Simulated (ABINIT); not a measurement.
**AlN (P6_3/mmc): G0W0 in ABINIT against the exchange cutoff**

How does the gap of AlN (P6_3/mmc) converge in the exchange cutoff?

Program: ABINIT 10.8.3. Level of theory: LDA and many-body steps on it, plane waves. Results are calculated unless marked as measured.

## (1) The structure

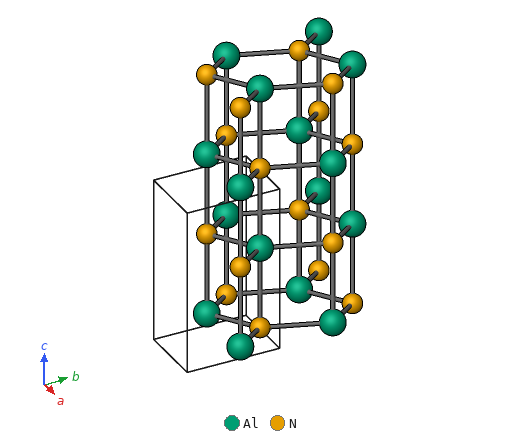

The cell as given, slightly off an axis (aluminium teal, nitrogen orange). 2×2×2 cells are drawn.

The cell and positions are those that the Materials Project relaxed with its own functionals (PBE, PBE+U or r2SCAN), kept fixed. This is not the form that AlN usually takes at ambient conditions.

## (2) Screening, 3×3×2 mesh, 24 bands, screening to 106.1 eV

This step: ABINIT 10.8.3; RPA screening on LDA, plane waves, norm-conserving pseudopotentials.

The RPA dielectric matrix is built and inverted for each q.

The input, run.abi:

```
acell 3*1.0 Angstrom
rprim 
  3.312115741816 -0.000000000004 0.000000000000
  -1.656057870905 2.868376372688 0.000000000000
  0.000000000000 0.000000000000 4.187563000000
ntypat 2
znucl 13 7
natom 4
typat 1 1 2 2
xred 
  0.333333333333 0.666666666667 0.750000000000
  0.666666666667 0.333333333333 0.250000000000
  0.333333333333 0.666666666667 0.250000000000
  0.666666666667 0.333333333333 0.750000000000
pp_dirpath "pseudos"
pseudos "Al.upf, N.upf"
ecut 36
ngkpt 3 3 2
nshiftk 1
shiftk 0 0 0
kptopt 1
chksymbreak 0
istwfk *1
occopt 1
irdwfk 1
optdriver 3
nband 24
ecuteps 3.9
inclvkb 2
awtr 1
symchi 1
indata_prefix "in"
outdata_prefix "out"
tmpdata_prefix "tmp"
```

Launch:

```
$ OMP_NUM_THREADS=1 mpirun -n 4 abinit run.abi > log
```

Output:

```text
.Version 10.8.3 of ABINIT. v10.8.2 released Aug 2026.

 Symmetries : space group P6_3/m m c (#194); Bravais hP (primitive hexag.)
[... echo of the input left out ...]
== DATASET  1 ==================================================================
-   mpi_nproc: 4, omp_nthreads: 1 (-1 if OMP is not activated)

--- !DatasetInfo
iteration_state: {dtset: 1, }
dimensions: {natom: 4, nkpt: 6, mband: 24, nsppol: 1, nspinor: 1, nspden: 1, mpw: 2794, }
cutoff_energies: {ecut:  36.0, pawecutdg:  -1.0, }
electrons: {nelect:   1.60000000E+01, charge:   0.00000000E+00, occopt:   1.00000000E+00, tsmear:   1.00000000E-02, }

 SCREENING: Calculation of the susceptibility and dielectric matrices

 Based on a program developped by R.W. Godby, V. Olevano, G. Onida, and L. Reining.
 Incorporated in ABINIT by V. Olevano, G.-M. Rignanese, and M. Torrent.
.Using double precision arithmetic ; gwpc =  8

[... cell and pseudopotentials left out ...]
--------------------------------------------------------------------------------

 ==== K-mesh for the wavefunctions ====
 Number of points in the irreducible wedge :     6
[... list of points left out ...]
 Together with 24 symmetry operations and time-reversal symmetry
 yields    18 points in the full Brillouin Zone.

 ==== Q-mesh for the screening function ====
 Number of points in the irreducible wedge :     6
[... list of points left out ...]
 Together with 24 symmetry operations and time-reversal symmetry
 yields    18 points in the full Brillouin Zone.

 setmesh: FFT mesh size selected  =    24x   24x   30
          total number of points  =        17280

 vcoul_init : cutoff-mode = AUXILIARY_FUNCTION
 q-points for optical limit:   1
     1)      0.000010    0.000020    0.000030

- screening: taking advantage of time-reversal symmetry
- Maximum band index for partially occupied states nbvw = 8
- Remaining bands to be divided among processors   nbcw = 16
- Number of bands treated by each node ~4

 Number of electrons calculated from density =   16.0000; Expected =   16.0000
 average of density, n =  0.059596
 r_s =    1.5882
 omega_plasma =   23.5486 [eV]

 calculating chi0 at frequencies [eV] :
  1    0.000000E+00    0.000000E+00
  2    0.000000E+00    2.354864E+01

--------------------------------------------------------------------------------
  q-point number  1        q = ( 0.000000, 0.000000, 0.000000) [r.l.u.]
--------------------------------------------------------------------------------
[... chi0 elements left out ...]
 For q-point:  0.000010 0.000020 0.000030
  dielectric constant =   4.8214
  dielectric constant without local fields =   5.2320

  Average fulfillment of the sum rule on Im[epsilon] for q-point    1 :     30.39  [%]
[... wings left out ...]
  q-point number  2        q = ( 0.333333, 0.000000, 0.000000) [r.l.u.]
--------------------------------------------------------------------------------
[... chi0 elements left out ...]
  Average fulfillment of the sum rule on Im[epsilon] for q-point    2 :     48.86  [%]

 [... 4 further q-points ...]
```

The job ended after 2.4 s (4 MPI ranks of Arm Neoverse V2, shared host; peak memory 0.1 GiB).

This step gave:

| Item | Value |
| --- | --- |
| ε∞ with local fields, on this mesh, along the program's q direction | 4.821 |
| the same without local fields | 5.232 |
| plasma frequency | 23.55 eV |
| plane waves in the screening matrix | 97 |

Local fields lower ε∞ by 8 %. On a Γ-centred mesh this coarse the value itself is usually too large, while a short band sum pulls it down.

## (3) 3.6 Ha

This step: G0W0 on LDA, plane waves, norm-conserving pseudopotentials.

run.abi: that of step 2 with these lines changed.

```diff
@@ -25,8 +25,15 @@
 irdwfk 1
-optdriver 3
+optdriver 4
 nband 24
+gwcalctyp 0
+ecutsigx 3.6
+symsigma 1
+nkptgw 1
+kptgw 
+  0.0000000000 0.0000000000 0.0000000000
+bdgw 
+  6 10
 ecuteps 3.9
-inclvkb 2
-awtr 1
-symchi 1
+irdscr 1
+ppmodel 1
 indata_prefix "in"
```

Output:

```text
.Version 10.8.3 of ABINIT. v10.8.2 released Aug 2026.

 Symmetries : space group P6_3/m m c (#194); Bravais hP (primitive hexag.)
[... echo of the input left out ...]
== DATASET  1 ==================================================================
-   mpi_nproc: 4, omp_nthreads: 1 (-1 if OMP is not activated)

--- !DatasetInfo
iteration_state: {dtset: 1, }
dimensions: {natom: 4, nkpt: 6, mband: 24, nsppol: 1, nspinor: 1, nspden: 1, mpw: 2794, }
cutoff_energies: {ecut:  36.0, pawecutdg:  -1.0, }
electrons: {nelect:   1.60000000E+01, charge:   0.00000000E+00, occopt:   1.00000000E+00, tsmear:   1.00000000E-02, }

 SIGMA: Calculation of the GW corrections

 Based on a program developped by R.W. Godby, V. Olevano, G. Onida, and L. Reining.
 Incorporated in ABINIT by V. Olevano, G.-M. Rignanese, and M. Torrent.
.Using double precision arithmetic ; gwpc =  8

[... cell and pseudopotentials left out ...]
--------------------------------------------------------------------------------

 ==== K-mesh for the wavefunctions ====
 Number of points in the irreducible wedge :     6
[... list of points left out ...]
 Together with 24 symmetry operations and time-reversal symmetry
 yields    18 points in the full Brillouin Zone.

 ==== Q-mesh for screening function ====
 Number of points in the irreducible wedge :     6
[... list of points left out ...]
 Together with 24 symmetry operations and time-reversal symmetry
 yields    18 points in the full Brillouin Zone.

 vcoul_init : cutoff-mode = AUXILIARY_FUNCTION
 q-points for optical limit:   1
     1)      0.000010    0.000020    0.000030
 setmesh: FFT mesh size selected  =    24x   24x   30
          total number of points  =        17280

 Number of electrons calculated from density =   16.0000; Expected =   16.0000
 average of density, n =  0.059596
 r_s =    1.5882
 omega_plasma =   23.5486 [eV]

 === KS Band Gaps ===
  >>>> For spin  1
   Minimum direct gap =   3.2978 [eV], located at k-point      :   0.0000  0.0000  0.0000
   Fundamental gap    =   3.2978 [eV], Top of valence bands at :   0.0000  0.0000  0.0000
                                       Bottom of conduction at :   0.0000  0.0000  0.0000
 SIGMA fundamental parameters:
 PLASMON POLE MODEL  1
 number of plane-waves for SigmaX                   97
 number of plane-waves for SigmaC and W             97
 number of plane-waves for wavefunctions          2763
 number of bands                                    24
 number of independent spin polarizations            1
 number of spinorial components                      1
 number of k-points in IBZ                           6
 number of q-points in IBZ                           6
 number of symmetry operations                      24
 number of k-points in BZ                           18
 number of q-points in BZ                           18
 number of frequencies for dSigma/dE                 9
 frequency step for dSigma/dE [eV]                0.25
 number of omega for Sigma on real axis              0
 max omega for Sigma on real axis  [eV]           0.00
 zcut for avoiding poles [eV]                     0.10

 EPSILON^-1 parameters (SCR file):
 dimension of the eps^-1 matrix on file             97
 dimension of the eps^-1 matrix used                97
 number of plane-waves for wavefunctions          2763
 number of bands                                    24
 number of q-points in IBZ                           6
 number of frequencies                               2
 number of real frequencies                          1
 number of imag frequencies                          1

 matrix elements of self-energy operator (all in [eV])

 Perturbative Calculation

--- !SelfEnergy_ee
iteration_state: {dtset: 1, }
kpoint     : [   0.000,    0.000,    0.000, ]
spin       : 1
KS_gap     :    3.298
QP_gap     :    4.048
Delta_QP_KS:    0.750
data: !SigmaeeData |
     Band     E0 <VxcDFT>   SigX SigC(E0)      Z dSigC/dE  Sig(E)    E-E0       E
        6   5.877 -16.550 -19.541   4.133   0.797  -0.255 -15.640   0.909   6.786
        7   5.877 -16.550 -19.541   4.133   0.797  -0.255 -15.640   0.909   6.786
        8   7.479 -17.371 -19.700   3.877   0.799  -0.251 -16.134   1.237   8.716
        9  10.777 -12.544  -6.978  -3.157   0.825  -0.212 -10.557   1.987  12.763
       10  11.740 -10.531  -5.141  -3.359   0.838  -0.193  -8.829   1.702  13.441

== END DATASET(S) ==============================================================
================================================================================

 -outvars: echo values of variables after computation  --------
           etotal      0.0000000000E+00
            nband          24
             nkpt           6
          spgroup         194
 [... the other variables as echoed above ...]

 Calculation completed.
```

Run time: 1.9 s. Hardware: 4 MPI ranks; peak memory 0.09 GiB; 7.3 s of CPU time.

Numbers from this step:

- G0W0 gap on the points computed: 4.047 eV
- starting gap on the mesh: 3.298 eV
- k of the valence top: 0, 0, 0
- k of the conduction bottom: 0, 0, 0
- Z at the valence top: 0.799
- Z at the conduction bottom: 0.825
- least direct G0W0 gap on the computed points: 4.047 eV

## (4) 7.2 Ha

run.abi: that of step 3 with these lines changed.

```diff
@@ -28,3 +28,3 @@
 gwcalctyp 0
-ecutsigx 3.6
+ecutsigx 7.2
 symsigma 1
```

Output:

```text
.Version 10.8.3 of ABINIT. v10.8.2 released Aug 2026.

 Symmetries : space group P6_3/m m c (#194); Bravais hP (primitive hexag.)
[... echo of the input left out ...]
== DATASET  1 ==================================================================
-   mpi_nproc: 4, omp_nthreads: 1 (-1 if OMP is not activated)

--- !DatasetInfo
iteration_state: {dtset: 1, }
dimensions: {natom: 4, nkpt: 6, mband: 24, nsppol: 1, nspinor: 1, nspden: 1, mpw: 2794, }
cutoff_energies: {ecut:  36.0, pawecutdg:  -1.0, }
electrons: {nelect:   1.60000000E+01, charge:   0.00000000E+00, occopt:   1.00000000E+00, tsmear:   1.00000000E-02, }

 SIGMA: Calculation of the GW corrections

 Based on a program developped by R.W. Godby, V. Olevano, G. Onida, and L. Reining.
 Incorporated in ABINIT by V. Olevano, G.-M. Rignanese, and M. Torrent.
.Using double precision arithmetic ; gwpc =  8

[... cell and pseudopotentials left out ...]
--------------------------------------------------------------------------------

 ==== K-mesh for the wavefunctions ====
 Number of points in the irreducible wedge :     6
[... list of points left out ...]
 Together with 24 symmetry operations and time-reversal symmetry
 yields    18 points in the full Brillouin Zone.

 ==== Q-mesh for screening function ====
 Number of points in the irreducible wedge :     6
[... list of points left out ...]
 Together with 24 symmetry operations and time-reversal symmetry
 yields    18 points in the full Brillouin Zone.

 vcoul_init : cutoff-mode = AUXILIARY_FUNCTION
 q-points for optical limit:   1
     1)      0.000010    0.000020    0.000030
 setmesh: FFT mesh size selected  =    24x   24x   32
          total number of points  =        18432

 Number of electrons calculated from density =   16.0000; Expected =   16.0000
[...]
number of q-points in IBZ                           6
 number of symmetry operations                      24
 number of k-points in BZ                           18
 number of q-points in BZ                           18
 number of frequencies for dSigma/dE                 9
 frequency step for dSigma/dE [eV]                0.25
 number of omega for Sigma on real axis              0
 max omega for Sigma on real axis  [eV]           0.00
 zcut for avoiding poles [eV]                     0.10

 EPSILON^-1 parameters (SCR file):
 dimension of the eps^-1 matrix on file             97
 dimension of the eps^-1 matrix used                97
 number of plane-waves for wavefunctions          2763
 number of bands                                    24
 number of q-points in IBZ                           6
 number of frequencies                               2
 number of real frequencies                          1
 number of imag frequencies                          1

 matrix elements of self-energy operator (all in [eV])

 Perturbative Calculation

--- !SelfEnergy_ee
iteration_state: {dtset: 1, }
kpoint     : [   0.000,    0.000,    0.000, ]
spin       : 1
KS_gap     :    3.298
QP_gap     :    4.261
Delta_QP_KS:    0.963
data: !SigmaeeData |
     Band     E0 <VxcDFT>   SigX SigC(E0)      Z dSigC/dE  Sig(E)    E-E0       E
        6   5.877 -16.550 -20.258   4.133   0.797  -0.255 -16.211   0.338   6.215
        7   5.877 -16.550 -20.258   4.133   0.797  -0.255 -16.211   0.338   6.215
        8   7.479 -17.371 -20.504   3.877   0.799  -0.251 -16.777   0.594   8.073
        9  10.777 -12.544  -7.499  -3.157   0.825  -0.212 -10.987   1.557  12.334
       10  11.740 -10.531  -5.287  -3.359   0.838  -0.193  -8.952   1.579  13.318

== END DATASET(S) ==============================================================
================================================================================

 -outvars: echo values of variables after computation  --------
           etotal      0.0000000000E+00
            nband          24
             nkpt           6
          spgroup         194
 [... the other variables as echoed above ...]

 Calculation completed.
```

Run time: 1.9 s. Hardware: 4 MPI ranks; peak memory 0.09 GiB; 7.3 s of CPU time.

Numbers from this step:

```
G0W0 gap on the points computed              : 4.261 eV
starting gap on the mesh                     : 3.298 eV
k of the valence top                         : 0, 0, 0
k of the conduction bottom                   : 0, 0, 0
Z at the valence top                         : 0.799
Z at the conduction bottom                   : 0.825
least direct G0W0 gap on the computed points : 4.261 eV
```

(Continued in part 2 of 2.)

[Paths, hosts, dates, memory and timing lines, banners, echoed tables and standing remarks are left out of the program output.]

[Logs are printed without paths, hosts, clocks, repeated set-up lines and the standing remarks that a program may print on its own settings, such as how far it seeks lower states.]

[Runs of the session that timed out or met a known fault of the program may be left out.]

[Hosts, paths, dates, database ids (printed as entryN), source tags and the programs' standing remarks are cut or masked in the printed files.]

[G0W0 gaps are taken among the corrected bands and points alone; a level outside them can change the order at an edge.]

[Where the unnamed code stands beside ABINIT at settings called matched, ABINIT's density can come from a denser mesh and the files from another edition; pairs whose starting gaps differed by over 0.03 eV were left out, so agreement reads better than it is.]
